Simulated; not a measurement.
# Bands by layer and vacuum level of monolayer CuTe, part 2 of 3

How far below the vacuum do the levels of monolayer CuTe lie, and where along the normal do they sit?

DFT, PBEsol, plane-wave PAW, default files, scalar-relativistic (the session's first sound run).

So far, work function, upper face (eV): step 2 (relaxation) 4.35.

## 3. Layer-resolved bands, DOS and potential

The main run: bands along the zone's path, the projected DOS and the planar potential.

Contents of input.yaml:

```yaml
crystal:
  lattice:
    - [3.0882538983, 0.0, 0.0]
    - [0.0, 3.8831530192, 0.0]
    - [0.0, 0.0, 18.8772744]
  atoms:
    - { symbol: Te, position: [0.5, 0.5, 0.6036831333] }
    - { symbol: Cu, position: [0.5, 0.0, 0.5150602453] }
    - { symbol: Cu, position: [0.0, 0.5, 0.4849397547] }
    - { symbol: Te, position: [0.0, 0.0, 0.3963168667] }
kpoints:
  mp_grid: { grid: [8, 8, 1] }
scf:
  occupations: { method: fermi_dirac, width: 0.02 }
  n_extra_bands: 8
hamiltonian:
  xc: pbesol
  pseudopotentials: { kind: paw }
output:
  forces: true
  write_potential: true
  volumetric_format: []
  efg: { contact_densities: true }
  dos:
    projected: true
    de: 0.05
    e_range: [-30, 12]
    method: { smearing: { sigma: 0.12, scheme: gaussian } }
  eigenstates:
    kpoints:
      - [0.5, 0.0, 0.0]
      - [0.46428571, 0.0, 0.0]
      - [0.42857143, 0.0, 0.0]
      - [0.39285714, 0.0, 0.0]
      - [0.35714286, 0.0, 0.0]
      - [0.32142857, 0.0, 0.0]
      # [... 40 more points ...]
      - [0.5, 0.1, 0.0]
      - [0.5, 0.05, 0.0]
    e_range: [-8.0, 6.0]
    unfold:
      supercell_matrix: [[1, 0, 0], [0, 1, 0], [0, 0, 1]]
      layers:
        axis: 3
        edges: [0.184422, 0.418473, 0.468216, 0.531784, 0.581527, 0.815578]
```

Launch:

```bash
> dft run input.yaml --threads 4 --pin off --max-ram 12288MiB --backend cpu --events-out ev --progress --plain --runs-dir out
```

Numbers of over 12 decimals in the logs are rounded to 6 here.

Log:

```text
[...]
Te: output.efg is read without spin–orbit coupling, which moves field gradients at and beside such atoms by some per cent and up to a factor of two; PAW files take it under magnetization.noncollinear and magnetization.spin_orbit
[...]
Crystal: 4 atoms, lattice volume = 226.379 Å³
Basis set: ecut = 420 eV, 4441 PW (Γ), exchange–correlation on 48×54×256 points (8 copies of the dense FFT grid, shifted against one another)
Bands: 43, of which v1, the nominal top of the filled ones, is band 35 counted from 1 (34 counted from 0)
Symmetry: 8 space group operations
[...]
k-points: 25 of 64
[...]
SCF iter   1: F=—  HF=-26980.733749 eV  |F-HF|=—  |Δ(HF+E_count)|=         —  Δρ=6.36e-3  dr2=1.09e-1  ethr=1.77e-3  ⟨swp⟩=9.9  Hψ=5238  notcnv=0  defer=2
[...]
SCF iter   9: F=-26980.718153 eV  HF=-26980.718153 eV  |F-HF|=6.14e-9  |Δ(HF+E_count)|=   5.43e-8  Δρ=9.26e-7  dr2=1.83e-9  ethr=1.43e-10  ⟨swp⟩=19.1  Hψ=8510  notcnv=0
SCF 1 converged in 9 iterations: F = -26980.718153 eV  dr2 = 1.83e-9
[...]
NSCF: frozen V_eff on 48 k-points
SCF converged after 9 iterations
Free energy (F): -26980.718153 eV
[...]
Internal energy: -26980.715334 eV  (E = F + TS)
E sigma→0 (E₀):  -26980.716743 eV
Entropy (-TS):   -0.002819 eV (-0.705 meV/atom)
Fermi energy:    1.978514 eV
[...]
--- Forces (eV/Å), atoms counted from 1 ---
  atom   1  Te     0.00000000     0.00000000     0.14750080
  atom   2  Cu     0.00000000     0.00000000    -0.03422253
  atom   3  Cu     0.00000000     0.00000000     0.03422253
  atom   4  Te     0.00000000     0.00000000    -0.14750080
  max |Σ_I F_I| component: 1.26e-29 eV/Å
--- PAW observables at the nuclei: V_zz in 10²¹ V/m², potentials from the cell's mean, atoms counted from 1 ---
  atom   1  Te V_zz =   +31.027259   η = 0.3133   by run symmetry: allowed
            electrostatic potential = -8638.773946 V   contact ρ = 1466675.750257 e/Å³
  atom   2  Cu V_zz =    -2.177969   η = 0.0502   by run symmetry: allowed
            electrostatic potential = -3747.152433 V   contact ρ = 147250.194968 e/Å³
  atom   3  Cu V_zz =    -2.177969   η = 0.0502   by run symmetry: allowed
            electrostatic potential = -3747.152433 V   contact ρ = 147250.194968 e/Å³
  atom   4  Te V_zz =   +31.027259   η = 0.3133   by run symmetry: allowed
            electrostatic potential = -8638.773946 V   contact ρ = 1466675.750257 e/Å³
--- Band table (eV; the first three rows and the last of 25) ---
  k-point 0: bands = [... 31 lower, -0.2659, -0.0530, 1.8550, 3.7129, 3.9497, 4.7217, 5.0486, 5.6961, ... 4 higher]
  k-point 1: bands = [... 31 lower, -0.1591, -0.1242, 1.1030, 4.0858, 4.1487, 5.0809, 5.1312, 5.6895, ... 4 higher]
  k-point 2: bands = [... 31 lower, -0.2950, -0.2916, 0.2437, 4.0730, 4.4246, 4.5783, 5.1526, 6.3466, ... 4 higher]
  k-point 24: bands = [... 31 lower, -0.5263, -0.1438, -0.1438, 0.1551, 0.1551, 4.5748, 4.5748, 4.9302, ... 4 higher]
```

Run time: 5.7 s. Hardware: 4 threads of Intel Xeon Gold 6455B (Sapphire Rapids), shared host; peak memory 0.79 GiB; 21 s of CPU time.

The column dr2 measures how far the density is from self-consistency, as an energy; F and HF (Harris–Foulkes) agree once it is small.

This step gave:

- free energy: -26980.7182 eV
- energy at zero smearing: -26980.7167 eV
- smearing term TS: 0.002819 eV
- Fermi energy: 1.979 eV
- zero of energy: Fermi level
- share of occupied states in no projected shell: 0.0137 of the occupied states in the window
- DOS at the Fermi level: 1.444 states/eV/cell
- work function, upper face: 4.115 eV
- work function, lower face: 4.115 eV

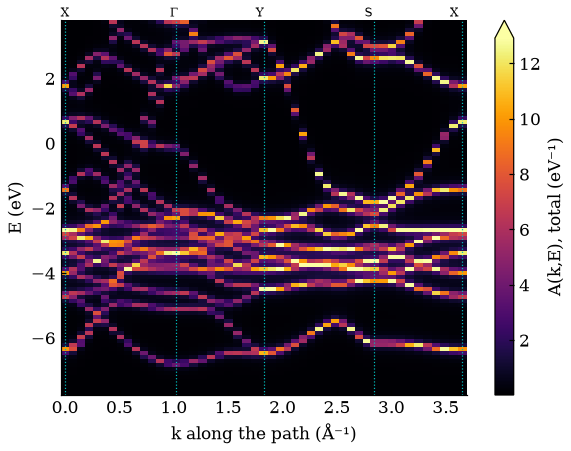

A(k,E), total over k along the path and E. Zero: Fermi level.

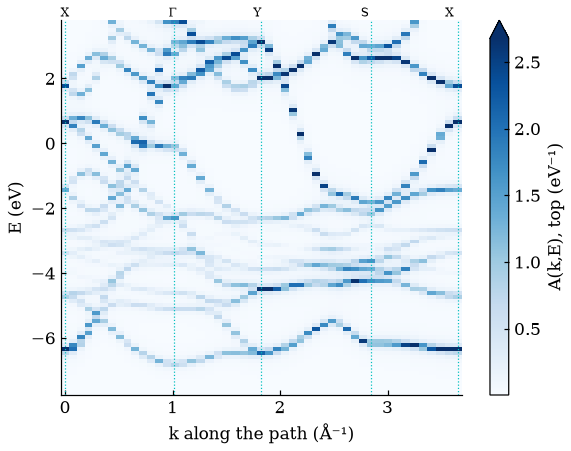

A(k,E), top over k along the path and E. Zero: Fermi level.

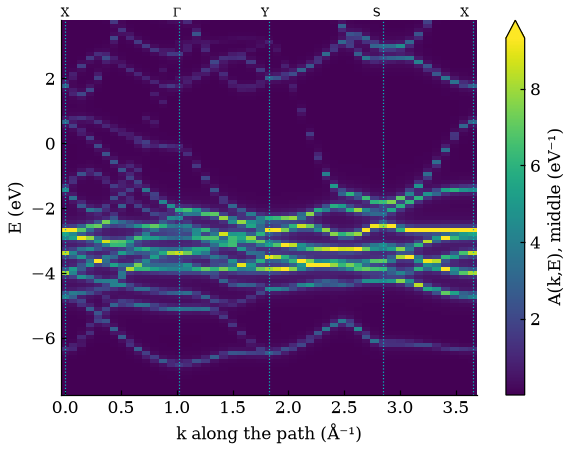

A(k,E), middle over k along the path and E. Zero: Fermi level.

Peaks of A(k,E) at the labelled points: for each region the eleven nearest the zero at most, each over 6 % of that point's highest, and the highest may be left out; weight and spread sum the levels within three half widths or 0.3 eV, so near peaks share levels. Peaks of the spectral function, the first 40 of 111 rows:

```
point  weight on  E (eV)  A (1/eV)  weight near the peak  rms spread of levels (eV)
    X      total   -6.38     12.62                     2                          0
    X      total    -4.7     12.83                     2                          0
    X      total   -3.98     12.85                     2                          0
    X      total   -3.42     12.55                     2                          0
    X      total   -2.84     13.82                     4                      0.088
    X      total   -2.66     13.43                     4                      0.088
    X      total    -1.4     12.76                     2                          0
    X      total    0.68      12.3                     2                          0
    X      total     1.8     12.38                     2                          0
    X        top   -6.38      3.41                 0.541                          0
    X        top    -4.7     1.691                 0.265                          0
    X        top   -3.42     0.527                 0.084                          0
    X        top   -2.84     0.257                 0.123                      0.077
    X        top   -2.66     0.587                 0.123                      0.077
    X        top    -1.4     1.946                 0.306                          0
    X        top    0.68     3.462                 0.564                          0
    X        top     1.8     2.892                 0.467                          0
    X     middle   -6.38     1.485                 0.233                          0
    X     middle    -4.7     7.483                 1.165                          0
    X     middle   -3.98     10.46                 1.635                          0
    X     middle   -3.42     8.681                 1.381                          0
    X     middle   -2.84     10.29                 3.026                      0.088
    X     middle   -2.66      10.3                 3.026                      0.088
    X     middle    -1.4     6.248                 0.978                          0
    X     middle    0.68     2.942                 0.477                          0
    X     middle     1.8     3.327                 0.537                          0
    Γ      total   -3.36     15.19                     3                       0.03
    Γ      total   -2.86      6.91                     2                      0.137
    Γ      total   -2.58     6.987                     3                      0.234
    Γ      total   -2.26     11.38                     3                      0.111
    Γ      total   -2.04     6.929                     3                      0.111
    Γ      total   -0.12     6.376                     1                          0
    Γ      total    1.74     6.623                     2                      0.118
    Γ      total    1.98     6.495                     2                      0.118
    Γ      total    2.74     6.577                     1                          0
    Γ      total    3.06     6.385                     1                          0
    Γ      total    3.72     7.407                     2                      0.063
    Γ        top   -3.72     0.394                  0.06                      0.019
    Γ        top   -3.34     0.799                 0.169                      0.034
    Γ        top   -2.26     1.802                 0.332                      0.022
```

The DOS has structure finer than the step of the table below, so its rows give means over 2 eV, whole bins alone (the curve runs from -15.3 to 5.08 eV). Peaks (eV: height): total -3.8: 10.8, -3.2: 11.2, -2.6: 11.1, -1.6: 5.09; Cu 3d -3.8: 9.05, -3.2: 9.14, -2.6: 9.95; Te 5p -5.6: 1.90, -4.3: 2.32, -1.6: 2.43, -0.9: 2.46; Te 5s -12.6: 2.40, -11.8: 1.47, -11.0: 1.86; Cu 4s 2.0: 0.805, 2.4: 0.850, 2.8: 1.26, 3.4: 0.870.

* holds the states left over by the projection beside any projected weight of its own. The DOS by E, zero at the Fermi level; means over each step; values in states/eV/cell:

```
E (eV)   total    Cu 3d    Te 5p   Te 5s    Cu 4s   Cu 4p*
   -14   0.217  0.00163  0.00640   0.142   0.0671   8.8e-5
   -12    1.51   0.0464   0.0973    1.23    0.131  0.00302
   -10   0.269   0.0138  0.00889   0.234   0.0103  0.00151
    -8  6.1e-4   7.3e-5   2.7e-4  1.2e-4   1.4e-4   1.0e-5
    -6    1.91    0.426    0.966   0.122    0.364   0.0272
    -4    7.32     5.50     1.51   0.105    0.107   0.0929
    -2    5.10     3.60     1.28  0.0371   0.0831   0.0942
     0    1.10    0.261    0.765  0.0241  0.00977   0.0393
     2    2.04   0.0775    0.826  0.0668    0.512    0.555
     4    2.48   0.0400    0.342  0.0154    0.424     1.66
```

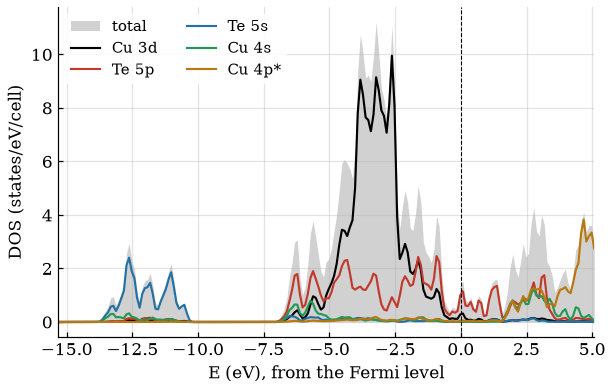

DOS against E.

This run's widths, added to any smearing of the DOS itself: Gaussian 0.45 eV, Lorentzian 0.1 eV plus 0.05 an eV of depth. Table of intensity by binding energy, zero at the Fermi level; values in % of the maximum within 13 eV:

```
binding energy (eV)  21.2 eV  100 eV  150 eV  1486.7 eV  5414.7 eV
                  0     7.76    2.57    2.57       5.23       13.9
                  2     55.6    37.6    37.6       47.0       75.8
                  4     82.6    73.4    73.5       79.1       95.2
                  6     24.4    7.15    7.17       18.6       59.2
                  8     1.37   0.731   0.732       1.49       4.66
                 10    0.678   0.586   0.590       2.99       15.1
                 12        -    1.57    1.59       14.0       76.9
                 14        -   0.322   0.325       2.55       13.7
```

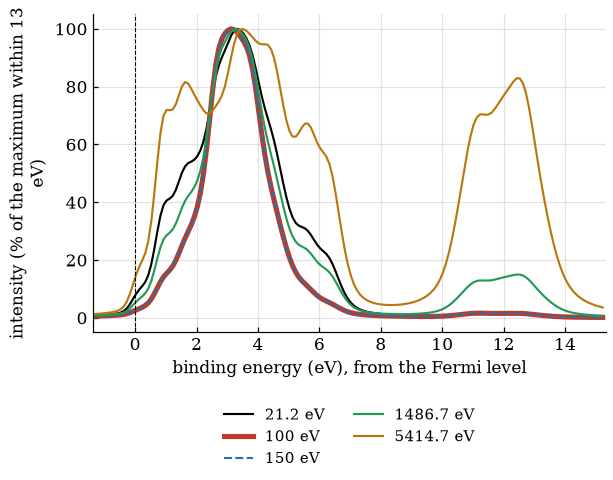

Intensity against binding energy.

Maxima picked by a test of local sharpness, so broad peaks and shoulders can be missing; peaks within 0.45 eV of a curve's cut are left out. Valence peaks, by row:

```
photon energy (eV)  binding energy (eV)  height (% of the maximum within 13 eV)  main shell  its share (%)
              21.2                 3.35                                     100       Cu 3d          75.48
               100                 3.15                                     100       Cu 3d          99.42
               150                 3.15                                     100       Cu 3d           99.4
              1487                12.45                                   15.01       Te 5s           87.7
              1487                 3.25                                     100       Cu 3d           86.9
              5415                 12.5                                   83.05       Te 5s          92.86
              5415                  5.6                                   67.44       Te 5p          67.77
              5415                  3.5                                     100       Te 5p          51.19
              5415                 1.65                                   81.69       Te 5p          79.62
```

From the Fermi level. Planar mean, electrostatic potential against z:

```
z (Å)  planar mean, electrostatic potential (eV)
    0                                       4.11
    1                                       4.11
    2                                       4.11
    3                                       4.11
    4                                       4.11
    5                                       4.06
    6                                       3.22
    7                                      -2.63
    8                                      -3.62
    9                                      -10.1
   10                                      -8.29
   11                                      -2.68
   12                                      -2.83
   13                                       3.49
   14                                       4.08
   15                                       4.11
   16                                       4.11
   17                                       4.11
   18                                       4.11
```

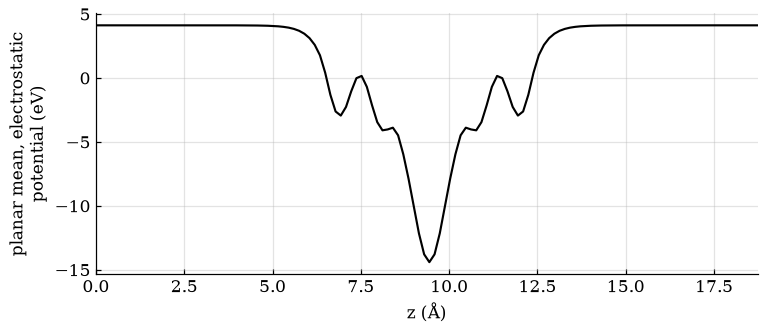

Planar mean, electrostatic potential, plotted against z.

Shapes are the site's partial DOS without matrix elements, which overweights lines from ligand s bands. Table of intensity, Cu L-alpha by emission energy less the core level's binding energy, zero at the Fermi level; read off at these points:

```
emission energy less the core level's binding energy (eV)  intensity, Cu L-alpha (% of the unpolarised maximum)
                                                    -15.0                                                 0.306
                                                    -14.0                                                 0.413
                                                    -13.0                                                 0.698
                                                    -12.0                                                  1.02
                                                    -11.0                                                  1.21
                                                    -10.0                                                  1.06
                                                     -9.0                                                  1.31
                                                     -8.0                                                  2.01
                                                     -7.0                                                  4.08
                                                     -6.0                                                  10.6
                                                     -5.0                                                  28.7
                                                     -4.0                                                  76.5
                                                     -3.2                                                  99.9
                                                     -3.0                                                  98.7
                                                     -2.0                                                  46.9
                                                     -1.0                                                  19.2
                                                      0.0                                                  5.71
                                                      1.0                                                  2.37
```

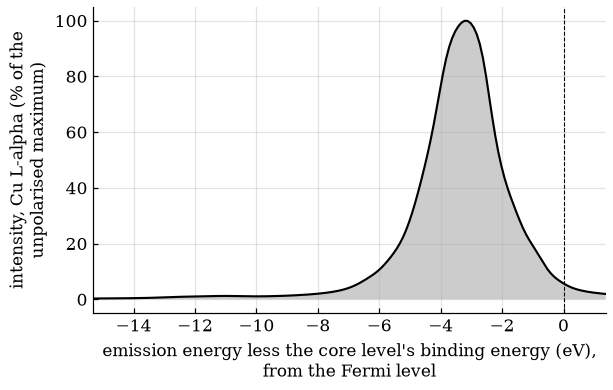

Intensity, Cu L-alpha against emission energy less the core level's binding energy.

Recipe: projected DOS times atomic cross section and asymmetry factor (unpolarised light, 54.7° from the beam), occupied states only, Fermi edge at 77 K, a Lorentzian width of 0.1 eV growing by 0.05 eV per eV of binding energy, and a resolution of 0.45 eV. Each atom is damped by exp[−depth/(λ cos θ)], θ = 45° from the normal, λ from the universal curve. Curves are cut 10 eV under the photon energy, above any shell that the free atom's threshold puts out of reach, or at the lower edge of the window: 11.2 eV at 21.2 eV, 15.3 eV at 100 eV, 15.3 eV at 150 eV, 15.3 eV at 1486.7 eV and 15.3 eV at 5414.7 eV. A star in tables and legends marks shells that hold the states left over by the projection (1.4 % of the filled ones), a stand-in for orbitals that the files don't project on. Matrix elements of the solid and inelastic losses aren't modelled, nor non-dipole terms, which matter above 3 keV.

How the area divides among the shells (%):

```
shell  21.2 eV  100 eV  150 eV  1486.7 eV  5414.7 eV
Te 5s      0.2     1.2     1.2       12.9       37.1
Te 5p     43.7     1.3     1.4       22.1       44.6
Cu 4s      0.1     0.2     0.2        1.8        3.9
Cu 3d     55.9    97.2    97.1       63.1       14.4
```

Regions along c: top from 11.0 to 15.4 Å, middle from 8.8 to 10.0 Å.

States with weight above 0.08 nearest the zero at X of the zone, within the window kept, -6.8 to 3.8 eV (levels that the program groups as degenerate share a row):

```
E (eV)  weight, total  weight, top  weight, middle
 -6.38           2.00         0.54            0.23
 -4.70           2.00         0.27            1.17
 -3.98           2.00         0.02            1.64
 -3.41           2.00         0.08            1.38
 -2.84           2.00         0.03            1.49
 -2.67           2.00         0.09            1.54
 -1.40           2.00         0.31            0.98
  0.67           2.00         0.56            0.48
  1.79           2.00         0.47            0.54
```

States with weight above 0.08 nearest the zero at Γ of the zone, within the window kept, -6.8 to 3.8 eV (levels that the program groups as degenerate share a row):

```
E (eV)  weight, total  weight, top  weight, middle
 -2.86           1.00         0.00            0.80
 -2.58           1.00         0.00            0.92
 -2.29           1.00         0.17            0.35
 -2.24           1.00         0.16            0.42
 -2.03           1.00         0.00            0.94
 -0.12           1.00         0.30            0.26
  1.73           1.00         0.29            0.17
  1.97           1.00         0.29            0.09
  2.74           1.00         0.21            0.24
  3.07           1.00         0.36            0.07
```

States with weight above 0.08 nearest the zero at Y of the zone, within the window kept, -6.8 to 3.8 eV (levels that the program groups as degenerate share a row):

```
E (eV)  weight, total  weight, top  weight, middle
 -6.45           2.00         0.40            0.50
 -4.51           2.00         0.45            0.63
 -3.91           2.00         0.09            1.42
 -3.54           2.00         0.01            1.68
 -3.10           2.00         0.05            1.67
 -2.68           2.00         0.00            1.68
 -2.32           2.00         0.17            1.27
  2.02           2.00         0.55            0.47
  3.11           2.00         0.69            0.12
```

States with weight above 0.08 nearest the zero at S of the zone, within the window kept, -6.8 to 3.8 eV (levels that the program groups as degenerate share a row):

```
E (eV)  weight, total  weight, top  weight, middle
 -6.17           2.00         0.41            0.51
 -4.23           2.00         0.35            0.89
 -3.91           2.00         0.23            1.10
 -3.64           2.00         0.25            1.03
 -3.21           2.00         0.02            1.57
 -2.50           2.00         0.06            1.74
 -2.12           2.00         0.28            0.77
 -1.82           2.00         0.24            1.22
  2.60           2.00         0.47            0.46
  2.95           2.00         0.36            0.87
```

The largest force component on a free atom is 0.148 eV/Å. The relaxation held a dispersion term that this run leaves out, so the two needn't agree; the term doesn't enter the levels. The work function differs by 0.23 eV from that of the relaxation's coarser mesh, a measure of the mesh error. At the Fermi level the DOS is 1.44 states/eV a cell, and on the broadened curves Te 5p holds 74 % of the total there.

[end of part 2 of 3]

[Logs are printed without paths, hosts, clocks, repeated set-up lines and the standing remarks that a program may print on its own settings, such as how far it seeks lower states.]

[Hosts, paths, dates, database ids (printed as entryN), source tags and the programs' standing remarks are cut or masked in the printed files.]

[Maps of the electrostatic potential energy from the program leave out the sawtooth potential of an applied field or a dipole correction, so their vacuum need not be flat; work functions include it.]
